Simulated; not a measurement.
# A series of single points on CuI

System: CuI (2 atoms in the cell).
Method: DFT, r2SCAN, PAW with the program's default frozen-core files, scalar-relativistic; harmonic phonons by finite displacements, no spin polarisation.

The 7 runs differ only in the geometry, by an even scaling of the cell at fixed fractional positions. The structure derives from an entry of the Crystallography Open Database.

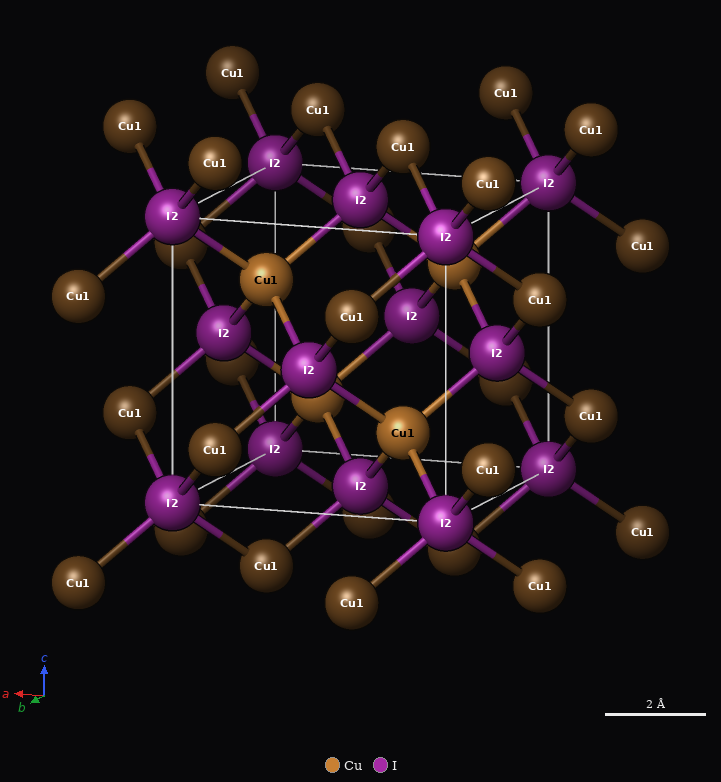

Figure 1. The structure of run 4 (ball-and-stick view of the cell 4 times as large as that of the calculation, set on its symmetry axes, seen at an oblique angle; neighbours outside the cell are drawn fainter; atoms are numbered from 1 in the order of the input).

### Input of run 4
```yaml
crystal:
  lattice:
    - [2.93764709243, 2.93764709243, 0.0]
    - [-2.93764709243, 2.93764709243, 0.0]
    - [0.0, 2.93764709243, 2.93764709243]
  atoms:
    - { symbol: Cu, position: [0.75, 0.25, 0.5] }
    - { symbol: I, position: [0.0, 0.0, 0.0] }
kpoints:
  mp_grid: { grid: [6, 6, 6] }
scf:
  occupations: { method: fixed }
hamiltonian:
  xc: r2scan
  pseudopotentials: { kind: paw }
phonons:
  supercell: [1, 1, 1]
```

Command:
```bash
dft run input.yaml --threads 1 --pin off --max-ram 3072MiB --backend cpu --events-out ev --progress --plain --runs-dir out
```

Lattice vectors (Å) and fractional positions of run 4:
```
   2.937647    2.937647    0.000000
  -2.937647    2.937647    0.000000
   0.000000    2.937647    2.937647
Cu  0.750000  0.250000  0.500000
I   0.000000  0.000000  0.000000
```

Run 6 differs from it as follows:
```diff
-    - [2.93764709243, 2.93764709243, 0.0]
-    - [-2.93764709243, 2.93764709243, 0.0]
-    - [0.0, 2.93764709243, 2.93764709243]
+    - [3.01169716675, 3.01169716675, 0.0]
+    - [-3.01169716675, 3.01169716675, 0.0]
+    - [0.0, 3.01169716675, 3.01169716675]
```

### Results, with one run withheld

```csv
run,volume per atom (Å³),"free energy per atom, from the lowest run given (meV)",gap on the mesh (eV)
1,22.308,183.93,2.37
2,23.438,96.82,2.18
3,24.282,52.40,2.05
4,25.351,16.22,1.90
5,26.235,0.00,1.79
6,27.317,?,?
7,28.748,2.76,1.52
```

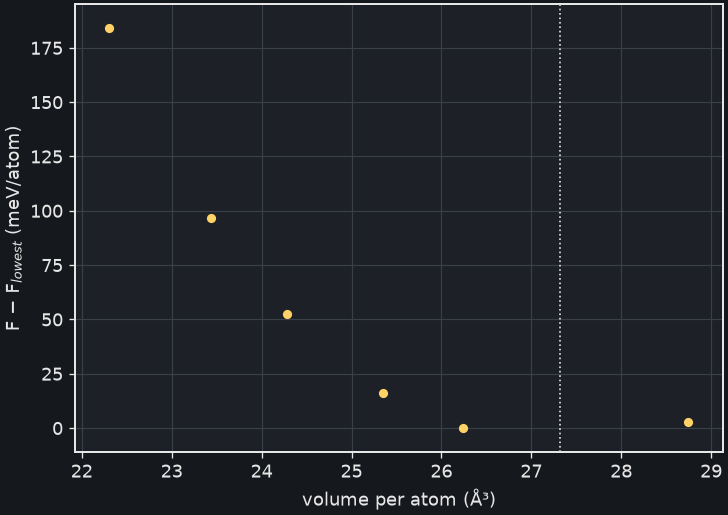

Figure 2. Free energy per atom of the runs given; the dotted line marks run 6.

Fit the runs given and predict run 6.

A cubic polynomial in V^(−2/3) (the Birch–Murnaghan form), fitted to the 6 runs given, misses them by at most 0.01 meV per atom. With x = V^(−2/3) − 0.11721 Å⁻², it reads F = 28.397 + 10159 x + 7.6556e+05 x² + 3.5371e+06 x³ (meV per atom). At run 6 it gives −6.42 meV per atom, and the run itself gives −6.42. The fit has its minimum at 27.321 Å³ per atom, where V d²F/dV² gives 43.8 GPa: the bulk modulus at this level, since symmetry fixes the shape and the positions. The gap on the mesh goes, without turning, from 2.37 eV in run 1 to 1.52 eV in run 7; run 6 has 1.67 eV. These are gaps of this functional on this mesh, which can miss the band edges; they aren't the measured gap.

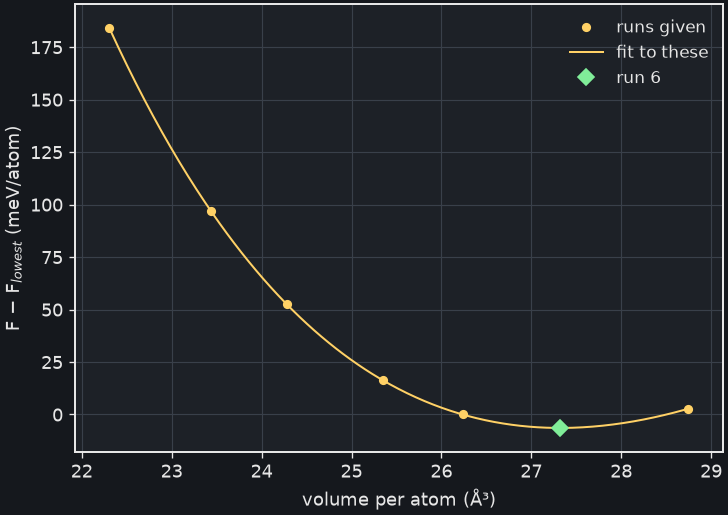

Figure 3. The fit and the withheld run.

### Output, shortened to warnings, some set-up lines, iterations and results (run 6)
```
Basis set: ecut = 500 eV, 1411 PW (Γ), exchange–correlation on 160×160×160 points (125 copies of the dense FFT grid, shifted against one another)
Symmetry: 24 space group operations
k-points: 16 of 216 (time reversal used)
Initial density: superposition of atomic densities (neutral atoms: chi_scale 0, normalization atom), corrected by the library's trained network
[...]
SCF iter   1: F=—  HF=-14159.671286 eV  |F-HF|=—  |Δ(HF+E_count)|=         —  Δρ=2.37e-2  dr2=1.81e-1  dr2_τ=1.08e-3  ethr=1.77e-3  ⟨swp⟩=5.0  Hψ=1435  notcnv=0  defer=28
SCF iter   2: F=—  HF=-14159.715177 eV  |F-HF|=—  |Δ(HF+E_count)|=   4.39e-2  Δρ=2.77e-2  dr2=2.78e-1  dr2_τ=1.59e-3  ethr=5.02e-4  ⟨swp⟩=3.0  Hψ=844  notcnv=0  defer=28
SCF iter   3: F=—  HF=-14159.645380 eV  |F-HF|=—  |Δ(HF+E_count)|=   6.98e-2  Δρ=2.54e-3  dr2=3.55e-3  dr2_τ=5.62e-5  ethr=5.02e-4  ⟨swp⟩=2.0  Hψ=579  notcnv=0  defer=28
SCF iter   4: F=—  HF=-14159.644417 eV  |F-HF|=—  |Δ(HF+E_count)|=   9.63e-4  Δρ=2.16e-3  dr2=1.66e-3  dr2_τ=3.80e-6  ethr=9.87e-6  ⟨swp⟩=3.0  Hψ=580  notcnv=0  defer=28
SCF iter   5: F=—  HF=-14159.644099 eV  |F-HF|=—  |Δ(HF+E_count)|=   3.19e-4  Δρ=7.29e-4  dr2=1.96e-4  dr2_τ=3.78e-7  ethr=4.61e-6  ⟨swp⟩=2.0  Hψ=462  notcnv=0  defer=28
[... 20 lines ...]
SCF iter   5: F=—  HF=-14159.644052 eV  |F-HF|=—  |Δ(HF+E_count)|=  4.02e-10  Δρ=2.37e-6  dr2=1.94e-9  dr2_τ=1.02e-11  ethr=4.11e-12  ⟨swp⟩=2.0  Hψ=1840  notcnv=0  defer=88
SCF iter   6: F=—  HF=-14159.644052 eV  |F-HF|=—  |Δ(HF+E_count)|=  4.24e-10  Δρ=7.25e-7  dr2=1.88e-10  dr2_τ=2.84e-12  ethr=4.11e-12  ⟨swp⟩=2.0  Hψ=1242  notcnv=0  defer=88
SCF iter   7: F=—  HF=-14159.644052 eV  |F-HF|=—  |Δ(HF+E_count)|=  3.46e-11  Δρ=1.45e-7  dr2=6.33e-12  dr2_τ=9.31e-14  ethr=1.00e-12  ⟨swp⟩=2.0  Hψ=1220  notcnv=0  defer=88
SCF iter   8: F=-14159.644052 eV  HF=-14159.644052 eV  |F-HF|=1.82e-12  |Δ(HF+E_count)|=  1.82e-12  Δρ=1.59e-8  dr2=8.82e-14  dr2_τ=3.96e-15  ethr=1.00e-12  ⟨swp⟩=6.0  …
SCF 4 converged in 8 iterations: F = -14159.644052 eV  dr2 = 8.82e-14
SCF converged after 2 iterations
Free energy (F): -14159.644060 eV
Harris-Foulkes:  -14159.644060 eV  (|F-HF|=3.64e-12)
Internal energy: -14159.644060 eV  (E = F + TS)
E sigma→0 (E₀):  -14159.644060 eV
Fermi energy:    8.257705 eV
--- Per-component energies (eV) ---
  E_band       = -898.717462
  E_kinetic    = 489.183058
  E_local      = -7589.603382  (includes V_loc(G=0)·N_el)
  E_nonlocal   = 321.085591
  E_hartree    = 3535.061479
  E_xc         = -202.067474
  E_vxc        = -260.135634  (∫ρ·V_xc dr)
  E_paw        = -6531.629266  (= ΣΔE_a)
  E_vpaw       = -945.935596  (= ΣTr[D̂ρ^β])
  E_aug_tail   = 0.000131  (compensation charges beyond the density's cutoff)
  E_vtau       = 16.565520  (kinetic-family band-sum trace: ∫τ·v_τ [+ j·A + Jᵃ·Aᵃ] dr)
  E_ewald      = -4181.446142
  E_core_change = -0.228055  (= ΣΔE_core)
  E_smearing   = -0.000000  (= −TS)
  E_closure    = 0.000000  (closes the sum)
  Σ components = -14159.644060   (vs F -14159.644060, Δ=0.00e0)
--- Forces (eV/Å), atoms counted from 1 ---
  atom   1  Cu     0.00000000     0.00000000     0.00000000
  atom   2  I      0.00000000    -0.00000000     0.00000000
  max |Σ_I F_I| component: 1.39e-17 eV/Å
--- Phonons: 2 displaced members + reference (amplitude 0.0025 Å, Σ member SCF iterations 15) ---
  symmetry images taken by strict's conditions (phonons.symmetry_images: auto; settled by no image being taken that strict refuses)
  ASR residual: 3.587e-5 → 0.000e0 eV/Å²; symmetrization residual: 4.270e-5 eV/Å²
  largest component of a force at the reference: 1.0e-17 eV/Å
  ASR residual per site (eV/Å²): 3.59e-5 2.99e-5
  Γ frequencies (cm⁻¹): 0.00 0.00 0.00 129.70 129.70 129.70
  density of states and harmonic sums: on the 18×18×20 q-mesh, interpolated from the force constants of a 1×1×1 supercell (no non-analytic term)
  largest difference from the sums on the solved wave vectors: F 6.75e-1 eV, S 9.33e-4 and C_V 2.58e-4 eV/K
  zero-point energy: 0.032379 eV/cell   skipped modes (ω ≤ 0): 3   left out of the sums: 7.72e-5 of the cell's modes: C_V's classical limit lies that fraction below 3 k_B per atom; for a crystal, a wire or a layer, F and S can be off by more, and a phonons.interpolated_qmesh denser along its …
```

Cost: 7 timed runs behind this (r2SCAN phonon) took 25 to 38 s of wall time each (median 32 s), on one thread of Arm Neoverse V2. The hosts were shared, and the program was a development build.
